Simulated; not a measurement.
# CH₂BrFOSi: one molecule under many settings, part 2 of 2

Gaussian basis; the settings change from run to run. Earlier steps stand in the parts before.

### 6 CAM-B3LYP/def2-SVPD

This run has charge -1, multiplicity 2, restricted open-shell orbitals, atoms shaken by 0.08 Å, D3(BJ) dispersion.

Contents of in.yaml:

```yaml
crystal:
  periodic: [false, false, false]
  atoms:
    - {symbol: F, position_ang: [-0.627607, -1.286087, 1.349902]}
    - {symbol: C, position_ang: [0.087135, -0.803758, 0.460918]}
    - {symbol: Br, position_ang: [1.896409, -1.777093, 0.535881]}
    - {symbol: O, position_ang: [-0.487676, -0.646671, -0.785305]}
    - {symbol: Si, position_ang: [-0.254810, 0.959741, -0.348191]}
    - {symbol: H, position_ang: [-1.201679, 1.735253, 0.030876]}
    - {symbol: H, position_ang: [0.926481, 1.692896, -0.999219]}
basis:
  gaussian: {orbitals: def2-SVPD}
total_charge: -1
magnetization: {spin_polarized: false, initial_magnetization: 1}
hamiltonian: {xc: {name: CAM-B3LYP}, dispersion: d3bj}
```

Launch:

```
> dft run in.yaml --threads 4 --pin off --events-out ev --progress --plain --max-ram 10444MiB
```

Output:

```text
Functional definition: CAM-B3LYP
  name "CAM-B3LYP"
  cite "Yanai, Tew & Handy, Chem. Phys. Lett. 393, 51 (2004) doi:10.1016/j.cplett.2004.06.011"
  cite "Iikura, Tsuneda, Yanai & Hirao, J. Chem. Phys. 115, 3540 (2001) doi:10.1063/1.1383587"
  cite "Becke, Phys. Rev. A 38, 3098 (1988) doi:10.1103/PhysRevA.38.3098"
  cite "Lee, Yang & Parr, Phys. Rev. B 37, 785 (1988) doi:10.1103/PhysRevB.37.785"
  cite "Vosko, Wilk & Nusair, Can. J. Phys. 58, 1200 (1980) doi:10.1139/p80-159"
  parameter alpha = 0.19
  parameter beta = 0.46
  parameter omega = 0.33/bohr
  parameter ac = 0.81
  # Exact exchange under (alpha + beta erf(omega r))/r, Becke's under what is left of 1/r.
  exchange = (1 - alpha - beta)*b88_x + beta*b88_x_sr(omega) + alpha*exact_x + beta*exact_x_lr(omega)
  correlation = (1 - ac)*vwn5_c + ac*lyp_c
1427 factors; integrals over basis functions are off by at most 1.1e-3 eV
473 factors; integrals over basis functions are off by at most 3.0e-5 eV
mean field evaluation 1: about -83738.3089 eV, gradient 4.0e1 eV
mean field evaluation 2: about -83738.3712 eV, gradient 4.1e1 eV
mean field evaluation 4: about -83742.0396 eV, gradient 6.2e0 eV
mean field evaluation 8: about -83742.1771 eV, gradient 1.0e0 eV
mean field evaluation 16: about -83742.1827 eV, gradient 1.1e-2 eV
mean field evaluation 32: about -83741.5266 eV, gradient 3.1e0 eV
mean field -83742.18266701 eV, -3077.4684505224 hartree, gradient 3.2e-5 eV, S^2 0.750000; 2 other end points of the search recorded, 0 dependent functions left out
reference -83742.18279042 eV, -3077.4684550576 hartree; 38, 37 occupied and 109, 110 virtual orbitals, 1427 factors
Total energy: -83742.31929393 eV, -3077.4734714691 hartree
```

Wall time 3.9 s (4 threads of Intel Xeon 6975P-C, shared host); peak memory 0.68 GiB.

### 7 B2PLYP/def2-TZVPD

Options: charge -1, multiplicity 2, the search for lower states set to full.

Contents of in.yaml:

```yaml
crystal:
  periodic: [false, false, false]
  atoms:
    - {symbol: F, position_ang: [-0.738406, -1.278664, 1.321256]}
    - {symbol: C, position_ang: [0.078120, -0.729801, 0.408619]}
    - {symbol: Br, position_ang: [1.772728, -1.661409, 0.455971]}
    - {symbol: O, position_ang: [-0.498140, -0.662165, -0.855562]}
    - {symbol: Si, position_ang: [-0.156474, 0.912192, -0.331752]}
    - {symbol: H, position_ang: [-1.335061, 1.740933, -0.013994]}
    - {symbol: H, position_ang: [0.938433, 1.610913, -1.030338]}
basis:
  gaussian: {orbitals: def2-TZVPD}
total_charge: -1
magnetization: {spin_polarized: true, initial_magnetization: 1}
hamiltonian: {xc: {name: B2PLYP}}
scf: {lower_state_search: full}
```

Launched as before.

Output:

```text
Functional definition: B2PLYP
  name "B2PLYP"
  cite "Grimme, J. Chem. Phys. 124, 034108 (2006) doi:10.1063/1.2148954"
  cite "Becke, Phys. Rev. A 38, 3098 (1988) doi:10.1103/PhysRevA.38.3098"
  cite "Lee, Yang & Parr, Phys. Rev. B 37, 785 (1988) doi:10.1103/PhysRevB.37.785"
  parameter a = 0.53
  parameter c = 0.27
  exchange = (1 - a)*b88_x + a*exact_x
  correlation = (1 - c)*lyp_c + c*(mp2_os + mp2_ss)
1524 factors; integrals over basis functions are off by at most 6.7e-4 eV
mean field evaluation 1: about -83729.7391 eV, gradient 2.5e1 eV
mean field evaluation 2: about -83729.8503 eV, gradient 2.5e1 eV
mean field evaluation 4: about -83732.5931 eV, gradient 2.6e0 eV
mean field evaluation 8: about -83732.6494 eV, gradient 5.1e-1 eV
mean field evaluation 16: about -83732.6548 eV, gradient 5.9e-3 eV
mean field evaluation 32: about -83732.6548 eV, gradient 1.4e-5 eV
mean field evaluation 64: about -83732.6539 eV, gradient 1.1e-1 eV
mean field evaluation 96: about -83732.3789 eV, gradient 1.3e0 eV
mean field evaluation 128: about -83684.0060 eV, gradient 7.7e1 eV
mean field evaluation 160: about -83732.6548 eV, gradient 8.2e-5 eV
mean field -83732.65478312 eV, -3077.1183072479 hartree, gradient 6.1e-6 eV, S^2 0.756362; 7 other end points of the search recorded, 0 dependent functions left out
17 core orbitals not correlated: weight in the atoms' cores, before any rotation towards them, 1.000 or more for the frozen orbitals, at most 0.000 for the correlated occupied ones
reference -83732.65494530 eV, -3077.1183132077 hartree; 21, 20 occupied and 197, 198 virtual orbitals, 1524 factors
second order -34.72801510 eV of doubles, -0.00000000 eV of singles
Total energy: -83742.03150938 eV, -3077.4628955819 hartree
```

Wall time 24 s (4 threads of Intel Xeon 6975P-C, shared host); peak memory 0.98 GiB.

⟨S²⟩ 0.756.

### 8 BHLYP/def2-SVPD

Options: atoms shaken by 0.03 Å, D4 dispersion, high accuracy.

Contents of in.yaml:

```yaml
crystal:
  periodic: [false, false, false]
  atoms:
    - {symbol: F, position_ang: [-0.744800, -1.274949, 1.316693]}
    - {symbol: C, position_ang: [0.051931, -0.767182, 0.428493]}
    - {symbol: Br, position_ang: [1.778439, -1.666461, 0.428143]}
    - {symbol: O, position_ang: [-0.474705, -0.644905, -0.864560]}
    - {symbol: Si, position_ang: [-0.138241, 0.937288, -0.273698]}
    - {symbol: H, position_ang: [-1.323355, 1.787445, -0.060700]}
    - {symbol: H, position_ang: [0.917133, 1.602022, -1.010390]}
basis:
  gaussian: {orbitals: def2-SVPD}
hamiltonian: {xc: {name: BHLYP}, dispersion: d4}
accuracy: high
```

Launched as before.

Output:

```text
Functional definition: BHLYP
  name "BHLYP"
  cite "Becke, J. Chem. Phys. 98, 1372 (1993) doi:10.1063/1.464304"
  cite "Becke, Phys. Rev. A 38, 3098 (1988) doi:10.1103/PhysRevA.38.3098"
  cite "Lee, Yang & Parr, Phys. Rev. B 37, 785 (1988) doi:10.1103/PhysRevB.37.785"
  parameter a = 0.5
  exchange = (1 - a)*b88_x + a*exact_x
  correlation = lyp_c
2843 factors; integrals over basis functions are off by at most 4.5e-9 eV
mean field evaluation 1: about -83734.2170 eV, gradient 4.5e1 eV
mean field evaluation 2: about -83730.3673 eV, gradient 6.5e1 eV
mean field evaluation 4: about -83737.8542 eV, gradient 3.2e0 eV
mean field evaluation 8: about -83738.2473 eV, gradient 4.8e-1 eV
mean field evaluation 16: about -83738.2478 eV, gradient 2.4e-4 eV
mean field -83738.24781167 eV, -3077.3238472558 hartree, gradient 7.8e-9 eV, S^2 0.000000; 0 other end points of the search recorded, 0 dependent functions left out
reference -83738.24783890 eV, -3077.3238482565 hartree; 37, 37 occupied and 110, 110 virtual orbitals, 2843 factors
Total energy: -83738.48644005 eV, -3077.3326166872 hartree
```

Run time: 3.6 s. Hardware: 4 threads of Intel Xeon 6975P-C, shared host; peak memory 0.77 GiB.

### 9 RPBE/def2-SVP

Options: multiplicity 3, density fitting with cc-pVTZ-jkfit, finite nuclei, a point charge of 2.00 e beside it, D3(BJ) with three-body dispersion, the search for lower states set to off.

Contents of in.yaml:

```yaml
crystal:
  periodic: [false, false, false]
  atoms:
    - {symbol: F, position_ang: [-0.738406, -1.278664, 1.321256]}
    - {symbol: C, position_ang: [0.078120, -0.729801, 0.408619]}
    - {symbol: Br, position_ang: [1.772728, -1.661409, 0.455971]}
    - {symbol: O, position_ang: [-0.498140, -0.662165, -0.855562]}
    - {symbol: Si, position_ang: [-0.156474, 0.912192, -0.331752]}
    - {symbol: H, position_ang: [-1.335061, 1.740933, -0.013994]}
    - {symbol: H, position_ang: [0.938433, 1.610913, -1.030338]}
basis:
  gaussian: {orbitals: def2-SVP, fitting: {mean_field: cc-pVTZ-jkfit}, nuclear_model: gaussian, point_charges: [{charge: 2.00, position_ang: [4.707, -0.489, 0.674]}]}
magnetization: {spin_polarized: true, initial_magnetization: 2}
hamiltonian: {xc: {name: RPBE}, dispersion: d3bjatm}
scf: {lower_state_search: off}
output: {forces: true}
```

Launched as before.

Output:

```text
Functional definition: RPBE
  name "RPBE"
  cite "Hammer, Hansen & Nørskov, Phys. Rev. B 59, 7413 (1999) doi:10.1103/PhysRevB.59.7413"
  cite "Perdew, Burke & Ernzerhof, Phys. Rev. Lett. 77, 3865 (1996) doi:10.1103/PhysRevLett.77.3865"
  parameter kappa = 0.804
  parameter beta = 0.06672455060314922
  exchange = rpbe_x(kappa = kappa, mu = beta*pi^2/3)
  correlation = pbe_c(beta = beta)
these checks for a lower state are left out or cut short: stability, starts, cluster_reference, orbital_swaps, neighbouring_geometries, increment
625 factors; integrals over basis functions are off by at most 1.3e-1 eV
mean field evaluation 1: about -83728.3778 eV, gradient 2.8e1 eV
mean field evaluation 2: about -83706.0975 eV, gradient 7.3e1 eV
mean field evaluation 4: about -83731.2482 eV, gradient 1.4e1 eV
mean field evaluation 8: about -83732.3204 eV, gradient 2.5e-1 eV
mean field evaluation 16: about -83732.3222 eV, gradient 2.8e-4 eV
mean field -83732.32220496 eV, -3077.1060852260 hartree, gradient 7.3e-6 eV, S^2 2.004123; 0 other end points of the search recorded, 0 dependent functions left out
the calculation of the forces begins
reference -83732.32223470 eV, -3077.1060863188 hartree; 38, 36 occupied and 64, 66 virtual orbitals, 625 factors
Total energy: -83733.32744252 eV, -3077.1430270248 hartree
Atom 0 at    -0.738406    -1.278664     1.321256 Å, force     0.079426     0.744488     0.010329 eV/Å
Atom 1 at     0.078120    -0.729801     0.408619 Å, force    -3.858546    -4.033612     0.460408 eV/Å
Atom 2 at     1.772728    -1.661409     0.455971 Å, force     5.636179    -1.181348     0.333496 eV/Å
Atom 3 at    -0.498140    -0.662165    -0.855562 Å, force     0.263318    -0.395954     0.911761 eV/Å
Atom 4 at    -0.156474     0.912192    -0.331752 Å, force    -0.937631     5.720861    -1.486547 eV/Å
Atom 5 at    -1.335061     1.740933    -0.013994 Å, force    -0.256356    -0.052694    -0.001367 eV/Å
Atom 6 at     0.938433     1.610913    -1.030338 Å, force     0.421944    -0.152293    -0.137408 eV/Å
Dipole moment:    -1.159806     0.670344    -0.202172 e Å
Checks for a lower state left out: stability, starts, cluster_reference, orbital_swaps, neighbouring_geometries, increment
```

Run time: 0.55 s. Hardware: 4 threads of Intel Xeon 6975P-C, shared host.

Largest force 5.985 eV/Å, dipole 6.51 D, ⟨S²⟩ 2.004.

### 10 SPW92/def2-SVPD

in.yaml: that of step 9 with these lines changed.

```diff
@@ -11,6 +11,3 @@
 basis:
-  gaussian: {orbitals: def2-SVP, fitting: {mean_field: cc-pVTZ-jkfit}, nuclear_model: gaussian, point_charges: [{charge: 2.00, position_ang: [4.707, -0.489, 0.674]}]}
-magnetization: {spin_polarized: true, initial_magnetization: 2}
-hamiltonian: {xc: {name: RPBE}, dispersion: d3bjatm}
-scf: {lower_state_search: off}
-output: {forces: true}
+  gaussian: {orbitals: def2-SVPD}
+hamiltonian: {xc: {name: SPW92}}
```

The command is unchanged.

Output:

```text
Functional definition: SPW92
  name "SPW92"
  cite "Dirac, Proc. Camb. Phil. Soc. 26, 376 (1930) doi:10.1017/S0305004100016108"
  cite "Slater, Phys. Rev. 81, 385 (1951) doi:10.1103/PhysRev.81.385"
  cite "Perdew & Wang, Phys. Rev. B 45, 13244 (1992) doi:10.1103/PhysRevB.45.13244"
  exchange = slater_x
  correlation = pw_c
1334 factors; their error is unknown
mean field evaluation 1: about -83566.1202 eV, gradient 5.6e1 eV
mean field evaluation 2: about -83508.2614 eV, gradient 1.6e2 eV
mean field evaluation 4: about -83571.7171 eV, gradient 1.6e1 eV
mean field evaluation 8: about -83572.1611 eV, gradient 1.4e-1 eV
mean field evaluation 16: about -83572.1026 eV, gradient 1.6e-4 eV
mean field -83572.10258607 eV, -3071.2181228323 hartree, gradient 4.6e-5 eV, S^2 0.000000; 0 other end points of the search recorded, 0 dependent functions left out
reference -83572.10263588 eV, -3071.2181246628 hartree; 37, 37 occupied and 110, 110 virtual orbitals, 1334 factors
Total energy: -83572.10263588 eV, -3071.2181246628 hartree
```

Wall time 0.55 s (4 threads of Intel Xeon 6975P-C, shared host).

### 11 The runs in one table

| level | charge | multiplicity | geometry | functions | energy (eV) | time |
| --- | --- | --- | --- | --- | --- | --- |
| SPW92/6-31G | 0 | 1 | scaled | 73 | -83571.653 | 0.5 s |
| wB97M-V/6-31G* | 1 | 2 | relaxed | 103 | -83731.772 | 6 s |
| HSE06/ANO-RCC-VTZP | 0 | 1 | scaled | 195 | -84629.747 | 3.8 s |
| SVWN5/aug-pcseg-2 | -1 | 2 | relaxed | 293 | -83593.015 | 25 s |
| CAM-B3LYP/def2-SVPD | -1 | 2 | shaken | 147 | -83742.319 | 3.9 s |
| B2PLYP/def2-TZVPD | -1 | 2 | relaxed | 235 | -83742.032 | 24 s |
| BHLYP/def2-SVPD | 0 | 1 | shaken | 147 | -83738.486 | 3.6 s |
| RPBE/def2-SVP | 0 | 3 | relaxed, point charge | 102 | -83733.327 | 0.55 s |
| SPW92/def2-SVPD | 0 | 1 | relaxed | 147 | -83572.103 | 0.55 s |

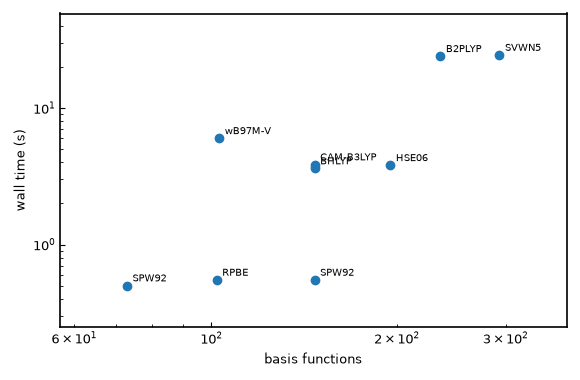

Wall time against the number of basis functions (shared host).

### 12 Outcome

What follows sums up all 2 parts.

| quantity | value |
| --- | --- |
| runs | 9 |
| quickest | SPW92/6-31G, 0.5 s |
| slowest | SVWN5/aug-pcseg-2, 25 s |

In words: The runs differ in state or geometry as well as level, so their energies can't be set against each other. SVWN5/aug-pcseg-2 took 49 times as long as SPW92/6-31G. The jobs differ in tasks and options as well as level.
